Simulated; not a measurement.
# Charge state −1 of H_S in MgSc2S4 (Fd-3m)

Wanted: the geometry of H_S at charge −1 in MgSc2S4 (Fd-3m), and the states that it brings. We take a cell of 56 host atoms with 1 S taken out and 1 H put in.

Program: an electronic-structure code. Level of theory: plane-wave PAW DFT, PBEsol; relaxation and single points of a defect supercell at fixed charge in a uniform background. Results are calculated unless marked as measured.

## 1. The structure

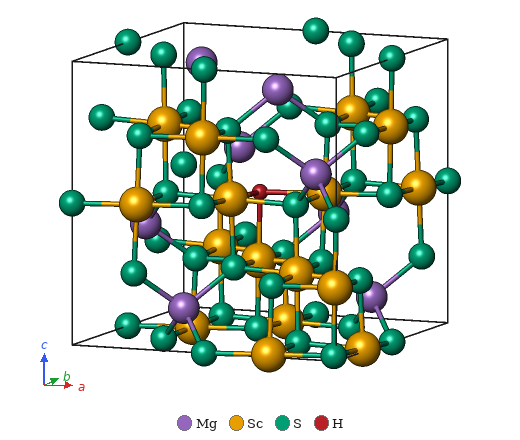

The cell as given, slightly off an axis (magnesium purple, scandium orange, sulfur teal, hydrogen red). Bonds to atoms that aren't drawn are left out. Some periodic images of atoms are drawn too.

The cell holds 56 atoms: 8 Mg, 16 Sc, 31 S and 1 H. Cell: a = 10.581 Å, b = 10.581 Å, c = 10.581 Å, α = 90.0°, β = 90.0°, γ = 90.0°. It derives from MgSc2S4 (space group Fd-3m). Nearest the centre at fractional (0.383, 0.617, 0.617): H26 at 0.00 Å, Mg6 at 2.44 Å, Sc12 at 2.56 Å, Sc13 at 2.56 Å, Sc18 at 2.56 Å, S55 at 3.50 Å, S41 at 3.50 Å, S40 at 3.50 Å. The cell carries charge −1.

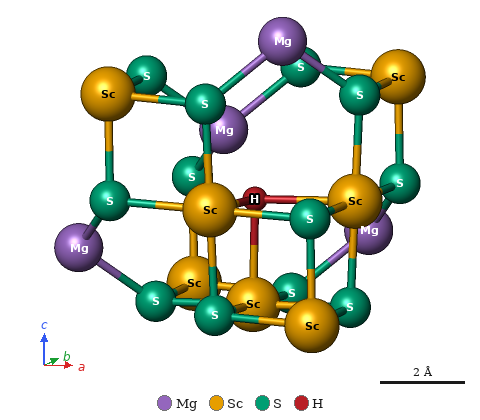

The atoms within 5 Å of the centre.

The host's dielectric constants go in as inputs: 6.61 for the electrons alone, 15.67 with the ions, from a response run on this crystal (DFPT, PBEsol) at that run's own cell.

The cell's shortest repeat is 10.6 Å.

## 2. Relaxation, PBEsol

Random displacements of about 0.05 Å break the site symmetry at the start, so that the relaxation can reach a distorted minimum if there is one. Forces are taken at one point at (¼, ¼, ¼). The cell holds 1 electron more than the neutral one, with a uniform background that keeps it neutral on the whole.

qm1.relax/input.yaml reads:

```yaml
crystal:
  lattice:
    - [10.58071308, 0.0, 0.0]
    - [0.0, 10.58071308, 0.0]
    - [0.0, 0.0, 10.58071308]
  atoms:
    - { symbol: Mg, position: [0.0, 0.0, 0.0] }
    - { symbol: Mg, position: [0.0, 0.5, 0.5] }
    - { symbol: Mg, position: [0.5, 0.0, 0.5] }
    - { symbol: Mg, position: [0.5, 0.5, 0.0] }
    - { symbol: Mg, position: [0.25, 0.25, 0.25] }
    - { symbol: Mg, position: [0.25, 0.75, 0.75] }
    - { symbol: Mg, position: [0.75, 0.25, 0.75] }
    - { symbol: Mg, position: [0.75, 0.75, 0.25] }
    - { symbol: Sc, position: [0.125, 0.125, 0.625] }
    - { symbol: Sc, position: [0.125, 0.625, 0.125] }
    - { symbol: Sc, position: [0.625, 0.125, 0.125] }
    - { symbol: Sc, position: [0.625, 0.625, 0.625] }
    - { symbol: Sc, position: [0.375, 0.375, 0.625] }
    - { symbol: Sc, position: [0.375, 0.875, 0.125] }
    - { symbol: Sc, position: [0.875, 0.375, 0.125] }
    - { symbol: Sc, position: [0.875, 0.875, 0.625] }
    - { symbol: Sc, position: [0.375, 0.125, 0.875] }
    - { symbol: Sc, position: [0.375, 0.625, 0.375] }
    - { symbol: Sc, position: [0.875, 0.125, 0.375] }
    - { symbol: Sc, position: [0.875, 0.625, 0.875] }
    - { symbol: Sc, position: [0.125, 0.375, 0.875] }
    - { symbol: Sc, position: [0.125, 0.875, 0.375] }
    - { symbol: Sc, position: [0.625, 0.375, 0.375] }
    - { symbol: Sc, position: [0.625, 0.875, 0.875] }
    - { symbol: S, position: [0.38308278, 0.11691722, 0.11691722] }
    - { symbol: S, position: [0.38308278, 0.61691722, 0.61691722] }
    - { symbol: S, position: [0.88308278, 0.11691722, 0.61691722] }
    - { symbol: S, position: [0.88308278, 0.61691722, 0.11691722] }
    - { symbol: S, position: [0.36691722, 0.36691722, 0.86691722] }
    - { symbol: S, position: [0.36691722, 0.86691722, 0.36691722] }
    - { symbol: S, position: [0.86691722, 0.36691722, 0.36691722] }
    - { symbol: S, position: [0.86691722, 0.86691722, 0.86691722] }
    - { symbol: S, position: [0.36691722, 0.13308278, 0.63308278] }
    - { symbol: S, position: [0.36691722, 0.63308278, 0.13308278] }
    - { symbol: S, position: [0.86691722, 0.13308278, 0.13308278] }
    - { symbol: S, position: [0.86691722, 0.63308278, 0.63308278] }
    - { symbol: S, position: [0.11691722, 0.11691722, 0.38308278] }
    - { symbol: S, position: [0.11691722, 0.61691722, 0.88308278] }
    - { symbol: S, position: [0.61691722, 0.11691722, 0.88308278] }
    - { symbol: S, position: [0.61691722, 0.61691722, 0.38308278] }
    - { symbol: S, position: [0.38308278, 0.38308278, 0.38308278] }
    - { symbol: S, position: [0.38308278, 0.88308278, 0.88308278] }
    - { symbol: S, position: [0.88308278, 0.38308278, 0.88308278] }
    - { symbol: S, position: [0.88308278, 0.88308278, 0.38308278] }
    - { symbol: S, position: [0.13308278, 0.36691722, 0.63308278] }
    - { symbol: S, position: [0.13308278, 0.86691722, 0.13308278] }
    - { symbol: S, position: [0.63308278, 0.36691722, 0.13308278] }
    - { symbol: S, position: [0.63308278, 0.86691722, 0.63308278] }
    - { symbol: S, position: [0.13308278, 0.13308278, 0.86691722] }
    - { symbol: S, position: [0.13308278, 0.63308278, 0.36691722] }
    - { symbol: S, position: [0.63308278, 0.13308278, 0.36691722] }
    - { symbol: S, position: [0.63308278, 0.63308278, 0.86691722] }
    - { symbol: S, position: [0.11691722, 0.38308278, 0.11691722] }
    - { symbol: S, position: [0.11691722, 0.88308278, 0.61691722] }
    - { symbol: S, position: [0.61691722, 0.38308278, 0.61691722] }
    - { symbol: S, position: [0.61691722, 0.88308278, 0.11691722] }
  supercell: [1, 1, 1]
  defects: [{ substitution: { at: 25, symbol: H } }]
total_charge: -1
basis:
  ecutwfc: 420
  xc_grid: 2
hamiltonian:
  xc: pbesol
kpoints:
  mp_grid: { grid: [1, 1, 1], shift: [0.25, 0.25, 0.25] }
scf:
  occupations: { method: fixed }
  max_iter: 60
output:
  forces: true
  charged_corrections: { epsilon: 6.61, static_epsilon: 15.67 }
relax:
  f_tol: 0.02
  max_steps: 80
  random_displacement: { amplitude: 0.05, seed: 3630 }
checkpoint:
  write: "../qm1.relax.run"
  compress: false
  write_wavefunctions: true
  write_every: 100000
```

Run with:

```
dft run input.yaml --threads 4 --pin off --max-ram 7536MiB --backend cpu --events-out ev --progress --plain --runs-dir out
```

Numbers of over 12 decimals in the logs are rounded to 6 here.

The program printed:

```text
[... repeated set-up lines and file paths are left out, and long positions are rounded to six places ...]
Engine: dft, aarch64-unknown-linux-gnu
Pseudopotentials: kind: paw
Pseudopotential: Mg, paw, valence charge 10, recommended cutoff 420 eV (normal), Mg.paw
Pseudopotential: Sc, paw, valence charge 11, recommended cutoff 420 eV (normal), Sc.paw
Pseudopotential: S, paw, valence charge 6, recommended cutoff 420 eV (normal), S.paw
Pseudopotential: H, paw, valence charge 1, recommended cutoff 420 eV (normal), H.paw
Functional definition: PBEsol
  exchange = pbesol_x
  correlation = pbesol_c
Crystal: 56 atoms, lattice volume = 1184.527 Å³
Basis set: ecut = 420 eV, 23031 PW (Γ), exchange–correlation on 144×144×144 points (8 copies of the dense FFT grid, shifted against one another)
Bands: 278, of which v1, the nominal top of the filled ones, is band 222 counted from 1 (221 counted from 0)
Symmetry: 1 space group operations
k-points: 1
Non-local potential: Mg, projectors of the file, l = 0: 3, l = 1: 2, l = 2: 1
Non-local potential: Sc, projectors of the file, l = 0: 3, l = 1: 2, l = 2: 3, l = 3: 1
Non-local potential: S, projectors of the file, l = 0: 2, l = 1: 2, l = 2: 2
Non-local potential: H, projectors of the file, l = 0: 2, l = 1: 1
PAW form: soft (Blöchl's): semilocal exchange-correlation on the pseudo side does not see the compensation charge
PAW frozen core: Mg, regenerated for the run's functional, and the local potential with it (the file was generated under x = pbe(κ = 0.804, μ = 0.219515), c = pbe(β = 0.066725))
PAW frozen core: Sc, regenerated for the run's functional, and the local potential with it (the file was generated under x = pbe(κ = 0.804, μ = 0.219515), c = pbe(β = 0.066725))
PAW frozen core: S, regenerated for the run's functional, and the local potential with it (the file was generated under x = pbe(κ = 0.804, μ = 0.219515), c = pbe(β = 0.066725))
PAW one-centre angular grid: Mg, 110 points (default); XC on 64 Gauss nodes
PAW one-centre angular grid: Sc, 590 points (default); XC on 64 Gauss nodes
PAW one-centre angular grid: S, 110 points (default); XC on 64 Gauss nodes
PAW one-centre angular grid: H, 110 points (default); XC on 64 Gauss nodes
Initial density: superposition of atomic densities (neutral atoms scaled as one to the charged cell's electrons: chi_scale 0, normalization atom), corrected by the library's trained network
Initial wavefunctions: pseudopotential atomic-orbital guess
Functional: x = pbesol(κ = 0.804, μ = 0.123457), c = pbesol(β = 0.046)
SCF iter   1: F=—  HF=-76616.347788 eV  |F-HF|=—  |Δ(HF+E_count)|=         —  Δρ=7.94e-3  dr2=1.76e0  ethr=1.77e-3  ⟨swp⟩=4.0  Hψ=866  notcnv=0  defer=53
preconditioner: auto → Resta (q_TF=auto, 2.317 Å⁻¹)  ε∞=6.1  [insulator: Δε(μ)=0.077 eV  Ē_g=7.561 eV  n_scr=250 (ndim 8)  ℏωp=17.1 eV  f_vac=0.022  ε∞_Penn≈6.1]
SCF iter   2: F=—  HF=-76616.155815 eV  |F-HF|=—  |Δ(HF+E_count)|=   1.92e-1  Δρ=5.29e-3  dr2=7.20e-1  ethr=3.95e-4  ⟨swp⟩=2.0  Hψ=302  notcnv=0  defer=54
SCF iter   3: F=—  HF=-76616.077298 eV  |F-HF|=—  |Δ(HF+E_count)|=   7.85e-2  Δρ=2.33e-3  dr2=1.10e-1  ethr=1.62e-4  ⟨swp⟩=3.0  Hψ=407  notcnv=0  defer=54
SCF iter   4: F=—  HF=-76616.061596 eV  |F-HF|=—  |Δ(HF+E_count)|=   1.57e-2  Δρ=9.55e-4  dr2=2.33e-2  ethr=2.48e-5  ⟨swp⟩=4.0  Hψ=443  notcnv=0  defer=54
SCF iter   5: F=—  HF=-76616.059561 eV  |F-HF|=—  |Δ(HF+E_count)|=   2.03e-3  Δρ=3.31e-4  dr2=2.07e-3  ethr=5.25e-6  ⟨swp⟩=3.0  Hψ=296  notcnv=0  defer=54
SCF iter   6: F=—  HF=-76616.060531 eV  |F-HF|=—  |Δ(HF+E_count)|=   9.70e-4  Δρ=1.19e-4  dr2=3.18e-4  ethr=4.67e-7  ⟨swp⟩=2.0  Hψ=389  notcnv=0  defer=54
SCF iter   7: F=—  HF=-76616.060645 eV  |F-HF|=—  |Δ(HF+E_count)|=   1.14e-4  Δρ=5.47e-5  dr2=6.61e-5  ethr=7.17e-8  ⟨swp⟩=2.0  Hψ=399  notcnv=0  defer=54
SCF iter   8: F=—  HF=-76616.060681 eV  |F-HF|=—  |Δ(HF+E_count)|=   3.66e-5  Δρ=3.05e-5  dr2=2.31e-5  ethr=1.49e-8  ⟨swp⟩=2.0  Hψ=440  notcnv=0  defer=54
SCF iter   9: F=-76616.060688 eV  HF=-76616.060688 eV  |F-HF|=2.23e-7  |Δ(HF+E_count)|=   7.28e-6  Δρ=1.19e-5  dr2=3.40e-6  ethr=2.25e-9  ⟨swp⟩=4.0  Hψ=891  notcnv=0
SCF 1 converged in 9 iterations: F = -76616.060688 eV  dr2 = 3.40e-6
  greatest PAW one-centre occupation: 1.000 electrons in one spin orbital (limit 2), on the Mg atom at site 4 (counted from 0), in its partial waves of l = 0
relax step   1: F+E_penalty+E_count = -76616.06068817 eV  Δ(F+E_penalty+E_count) = +0.000e0 eV  max|allowed force component| = 7.042e-1 eV/Å  Δτ_max = 0.0000 Å  (9 SCF iters, dr2 threshold 1.00e-5 eV, accepted)
[... the SCF cycles and remarks between the steps are left out from here to the last step ...]
relax step   2: F+E_penalty+E_count = -76616.65319897 eV  Δ(F+E_penalty+E_count) = -5.925e-1 eV  max|allowed force component| = 2.759e-1 eV/Å  Δτ_max = 0.1950 Å  (8 SCF iters, dr2 threshold 3.10e-5 eV, accepted)
relax step   3: F+E_penalty+E_count = -76616.72905393 eV  Δ(F+E_penalty+E_count) = -7.585e-2 eV  max|allowed force component| = 1.678e-1 eV/Å  Δτ_max = 0.1369 Å  (8 SCF iters, dr2 threshold 4.76e-6 eV, accepted)
relax step   4: F+E_penalty+E_count = -76616.75051397 eV  Δ(F+E_penalty+E_count) = -2.146e-2 eV  max|allowed force component| = 1.112e-1 eV/Å  Δτ_max = 0.1098 Å  (7 SCF iters, dr2 threshold 4.32e-6 eV, accepted)
relax step   5: F+E_penalty+E_count = -76616.76736358 eV  Δ(F+E_penalty+E_count) = -1.685e-2 eV  max|allowed force component| = 1.463e-1 eV/Å  Δτ_max = 0.1046 Å  (7 SCF iters, dr2 threshold 4.58e-6 eV, accepted)
relax step   6: F+E_penalty+E_count = -76616.74013952 eV  Δ(F+E_penalty+E_count) = +2.722e-2 eV  max|allowed force component| = 2.756e-1 eV/Å  Δτ_max = 0.1969 Å  (7 SCF iters, dr2 threshold 9.41e-6 eV, rejected (line search))
relax step   7: F+E_penalty+E_count = -76616.78159750 eV  Δ(F+E_penalty+E_count) = -1.423e-2 eV  max|allowed force component| = 7.797e-2 eV/Å  Δτ_max = 0.0532 Å  (10 SCF iters, accepted)
relax step   8: F+E_penalty+E_count = -76616.78420498 eV  Δ(F+E_penalty+E_count) = -2.607e-3 eV  max|allowed force component| = 7.140e-2 eV/Å  Δτ_max = 0.0992 Å  (8 SCF iters, dr2 threshold 1.73e-6 eV, accepted)
relax step   9: F+E_penalty+E_count = -76616.78798200 eV  Δ(F+E_penalty+E_count) = -3.777e-3 eV  max|allowed force component| = 3.134e-2 eV/Å  Δτ_max = 0.0670 Å  (7 SCF iters, dr2 threshold 1.45e-6 eV, accepted)
relax step  10: F+E_penalty+E_count = -76616.78788839 eV  Δ(F+E_penalty+E_count) = +9.361e-5 eV  max|allowed force component| = 2.785e-2 eV/Å  Δτ_max = 0.0153 Å  (8 SCF iters, rejected (line search))
relax step  11: F+E_penalty+E_count = -76616.78798257 eV  Δ(F+E_penalty+E_count) = -5.656e-7 eV  max|allowed force component| = 3.129e-2 eV/Å  Δτ_max = 0.0000 Å  (8 SCF iters, accepted)
relax step  12: F+E_penalty+E_count = -76616.78788738 eV  Δ(F+E_penalty+E_count) = +9.518e-5 eV  max|allowed force component| = 2.787e-2 eV/Å  Δτ_max = 0.0157 Å  (8 SCF iters, rejected (line search))
SCF iter   1: F=—  HF=-76616.788918 eV  |F-HF|=—  |Δ(HF+E_count)|=         —  Δρ=3.07e-4  dr2=9.53e-4  ethr=2.38e-6  ⟨swp⟩=5.0  Hψ=553  notcnv=0  defer=54
SCF iter   2: F=—  HF=-76616.788787 eV  |F-HF|=—  |Δ(HF+E_count)|=   1.31e-4  Δρ=1.67e-4  dr2=2.74e-4  ethr=2.15e-7  ⟨swp⟩=2.0  Hψ=297  notcnv=0  defer=54
SCF iter   3: F=—  HF=-76616.788743 eV  |F-HF|=—  |Δ(HF+E_count)|=   4.35e-5  Δρ=5.59e-5  dr2=9.85e-5  ethr=6.16e-8  ⟨swp⟩=2.0  Hψ=438  notcnv=0  defer=51
SCF iter   4: F=—  HF=-76616.788686 eV  |F-HF|=—  |Δ(HF+E_count)|=   5.72e-5  Δρ=1.82e-5  dr2=7.82e-6  ethr=2.22e-8  ⟨swp⟩=2.0  Hψ=391  notcnv=0  defer=51
SCF iter   5: F=—  HF=-76616.788686 eV  |F-HF|=—  |Δ(HF+E_count)|=   1.00e-7  Δρ=7.39e-6  dr2=1.23e-6  ethr=1.76e-9  ⟨swp⟩=2.0  Hψ=321  notcnv=0  defer=51
SCF iter   6: F=—  HF=-76616.788686 eV  |F-HF|=—  |Δ(HF+E_count)|=   1.52e-8  Δρ=2.75e-6  dr2=1.43e-7  ethr=2.77e-10  ⟨swp⟩=2.0  Hψ=399  notcnv=0  defer=51
SCF iter   7: F=-76616.788686 eV  HF=-76616.788686 eV  |F-HF|=1.13e-8  |Δ(HF+E_count)|=   3.90e-8  Δρ=1.12e-6  dr2=3.08e-8  ethr=2.25e-11  ⟨swp⟩=4.0  Hψ=897  notcnv=0
SCF 13 converged in 7 iterations: F = -76616.788686 eV  dr2 = 3.08e-8
relax step  13: F+E_penalty+E_count = -76616.78868581 eV  Δ(F+E_penalty+E_count) = -7.032e-4 eV  max|allowed force component| = 4.881e-3 eV/Å  Δτ_max = 0.0076 Å  (7 SCF iters, accepted)
NSCF: frozen V_eff on 1 k-points
the band table was solved once a step of the walk had ended and its energy, with any forces and stress, was formed, with the checks that follow a solve (1190 applications of the Hamiltonian). They found nothing against the state; [...]
SCF converged after 7 iterations
Free energy (F): -76616.788686 eV
Harris-Foulkes:  -76616.788686 eV  (|F-HF|=1.13e-8)
Internal energy: -76616.788686 eV  (E = F + TS)
E sigma→0 (E₀):  -76616.788686 eV
Fermi energy:    7.662043 eV
--- Per-component energies (eV) ---
  E_band       = -5859.900253
  E_kinetic    = 8156.462700
  E_local      = -33569.119780  (includes V_loc(G=0)·N_el)
  E_nonlocal   = 2955.855894
  E_hartree    = 11966.110691
  E_xc         = -4915.669943
  E_vxc        = -5132.307371  (∫ρ·V_xc dr)
  E_paw        = -35260.238447  (= ΣΔE_a)
  E_vpaw       = -2203.015209  (= ΣTr[D̂ρ^β])
  E_aug_tail   = -0.000860  (compensation charges beyond the density's cutoff)
  E_ewald      = -25954.644669
  E_core_change = 4.455727  (= ΣΔE_core)
  E_smearing   = -0.000000  (= −TS)
  E_closure    = 0.000000  (closes the sum)
  E_deformation_potential = -13.331974  (in the stress; not in F)
  Σ components = -76616.788686   (vs F -76616.788686, Δ=0.00e0)
--- Forces (eV/Å), atoms counted from 1 ---
  atom   1  Mg    -0.00096246    -0.00052492    -0.00012061
  atom   2  Mg    -0.00389122    -0.00046518    -0.00010566
  [... 3 atoms left out ...]
  atom   6  Mg     0.00193797     0.00062995     0.00022208
  [... 5 atoms left out ...]
  atom  12  Sc    -0.00488061    -0.00012502     0.00027955
  atom  13  Sc    -0.00466699     0.00073853     0.00079680
  [... 4 atoms left out ...]
  atom  18  Sc    -0.00264193     0.00036530     0.00101856
  [... 7 atoms left out ...]
  atom  26  H      0.00419269     0.00154314     0.00180320
  [... 13 atoms left out ...]
  atom  40  S     -0.00242205    -0.00201174    -0.00230442
  atom  41  S      0.00370043    -0.00024619    -0.00227125
  [... 3 atoms left out ...]
  atom  45  S      0.00178890     0.00099662    -0.00056502
  [... 4 atoms left out ...]
  atom  50  S      0.00052679    -0.00043786    -0.00054357
  [... 4 atoms left out ...]
  atom  55  S     -0.00132578     0.00006301    -0.00143106
  [... 1 atom left out ...]
  max |Σ_I F_I| component: 2.60e-5 eV/Å
--- Charged-cell corrections in eV (Makov–Payne, q = -1.000 e, ε = 15.670) ---
  F (periodic)     = -76616.788686  (uncorrected; the corrections below are reported, never added to it)
  E_corr1          = +0.123209  (monopole, q²α_M/2εL)
  F Makov-Payne    = -76616.665477  (F + E_corr1; no measured alignment; for a localised charge, not one spread in a band: unchecked)
  no potential alignment in this run, which stands beside a crystal: run the host's input off dft write-host-input, and read the two finished runs by dft place-levels (neither reads a slab, a wire or a sheet, whose cell leaves a vacuum)
--- Band table (eV) ---
  k-point 0: bands = ["-68.9804", "-68.5431", "-68.5411", "-68.5410", [... 270 left out ...] "9.9488", "9.9771", "9.9860", "10.0249"]
--- Relaxed structure (13 steps of the walk, 10 accepted, 0 SCFs on fresh bases) ---
  F+E_penalty+E_count = -76616.78868581 eV   max|allowed force component| = 4.881e-3 eV/Å
  atoms:
    - { symbol: Mg, position: [0.000189, 0.000560, 0.000566] }
    - { symbol: Mg, position: [0.000893, 0.497686, 0.497683] }
    [... 3 atoms left out ...]
    - { symbol: Mg, position: [0.267865, 0.730953, 0.730959] }
    [... 5 atoms left out ...]
    - { symbol: Sc, position: [0.638628, 0.627509, 0.627518] }
    - { symbol: Sc, position: [0.371490, 0.365460, 0.627910] }
    [... 4 atoms left out ...]
    - { symbol: Sc, position: [0.371498, 0.627920, 0.365539] }
    [... 7 atoms left out ...]
    - { symbol: H, position: [0.378295, 0.617104, 0.617003] }
    [... 13 atoms left out ...]
    - { symbol: S, position: [0.611956, 0.620011, 0.388463] }
    - { symbol: S, position: [0.379486, 0.387924, 0.387958] }
    [... 3 atoms left out ...]
    - { symbol: S, position: [0.133860, 0.368249, 0.633162] }
    [... 4 atoms left out ...]
    - { symbol: S, position: [0.133903, 0.633171, 0.368301] }
    [... 4 atoms left out ...]
    - { symbol: S, position: [0.611929, 0.388403, 0.620005] }
    [... 1 atom left out ...]
```

Run time: 2.8 min. Hardware: 4 threads of Arm Neoverse V2, shared host; peak memory 2 GiB.

Relaxation path:

| step | energy less that of the first step (eV) | largest force component (eV/Å) |
| --- | --- | --- |
| 1 | 0.0000 | 0.7042 |
| 2 | -0.5925 | 0.2759 |
| 3 | -0.6684 | 0.1678 |
| 4 | -0.6898 | 0.1112 |
| 5 | -0.7067 | 0.1463 |
| 6 | -0.6795 | 0.2756 |
| 7 | -0.7209 | 0.0780 |
| 8 | -0.7235 | 0.0714 |
| 9 | -0.7273 | 0.0313 |
| 10 | -0.7272 | 0.0279 |
| 11 | -0.7273 | 0.0313 |
| 12 | -0.7272 | 0.0279 |
| 13 | -0.7280 | 0.0049 |

Relaxation steps 6, 10, 12 were tried and not accepted.

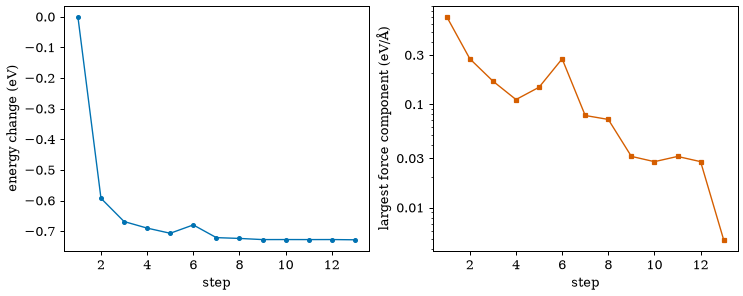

Energy and largest force along the relaxation.

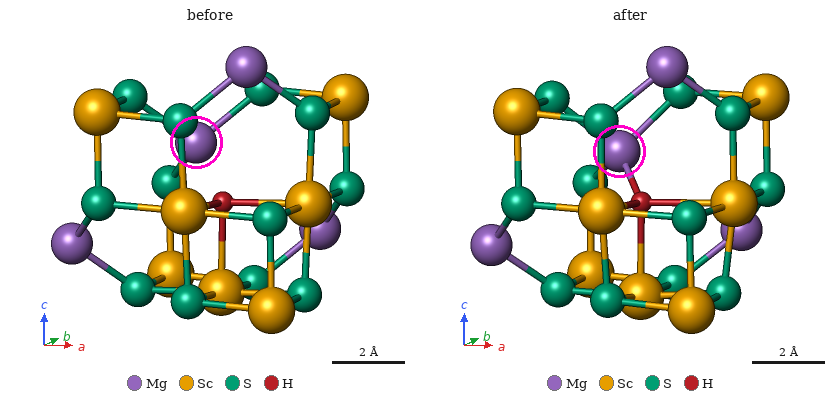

Before and after: the atoms that start within 5 Å of the centre. Mg6, which moves most, is ringed if it is among them.

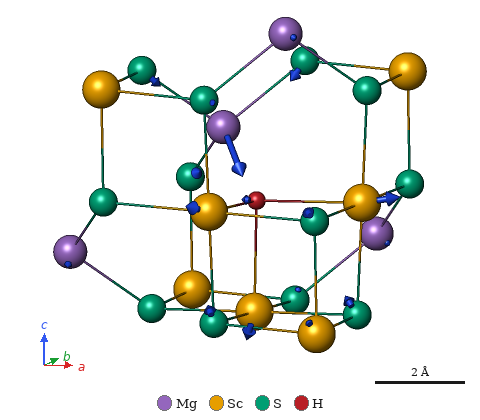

Displacements in the relaxation from the typed sites near the centre, exaggerated, the mean shift taken out; the longest in the cell stands for 0.34 Å.

The atoms that moved most (Å, from the sites as typed, ahead of the random displacement, the mean shift of all atoms taken out):

```
atom      dx      dy      dz  length
 Mg6   0.185  -0.202  -0.202   0.341
Sc12   0.140   0.026   0.026   0.145
Sc13  -0.041  -0.102   0.030   0.114
Sc18  -0.041   0.030  -0.101   0.113
 S42  -0.027  -0.065  -0.065   0.096
 S40  -0.056   0.032   0.056   0.086
 S55  -0.057   0.056   0.032   0.086
 S41  -0.042   0.050   0.051   0.083
```

The largest force component ends at 0.0049 eV/Å, within the tolerance of 0.02 eV/Å. The energy fell by 0.73 eV, counted from the randomly displaced start.

Neighbours of H26 at the end:

```
atom  distance (Å)
 Mg6         2.066
Sc18         2.664
Sc13         2.666
Sc12         2.759
 S41         3.428
 S40         3.458
 S55         3.459
 S50         3.693
 S45         3.695
 S30         3.721
 S29         3.722
```

[end of part 1 of 2]

[Logs are printed without paths, hosts, clocks, repeated set-up lines and the standing remarks that a program may print on its own settings, such as how far it seeks lower states.]

[Hosts, paths, dates, database ids (printed as entryN), source tags and the programs' standing remarks are cut or masked in the printed files.]

[A defect's name tells the site on which it was built; relaxed atoms can leave that site.]

[For some hosts the program warned that the k-mesh of the response run may be too coarse for force constants and the static dielectric constant; such warnings are not shown here.]
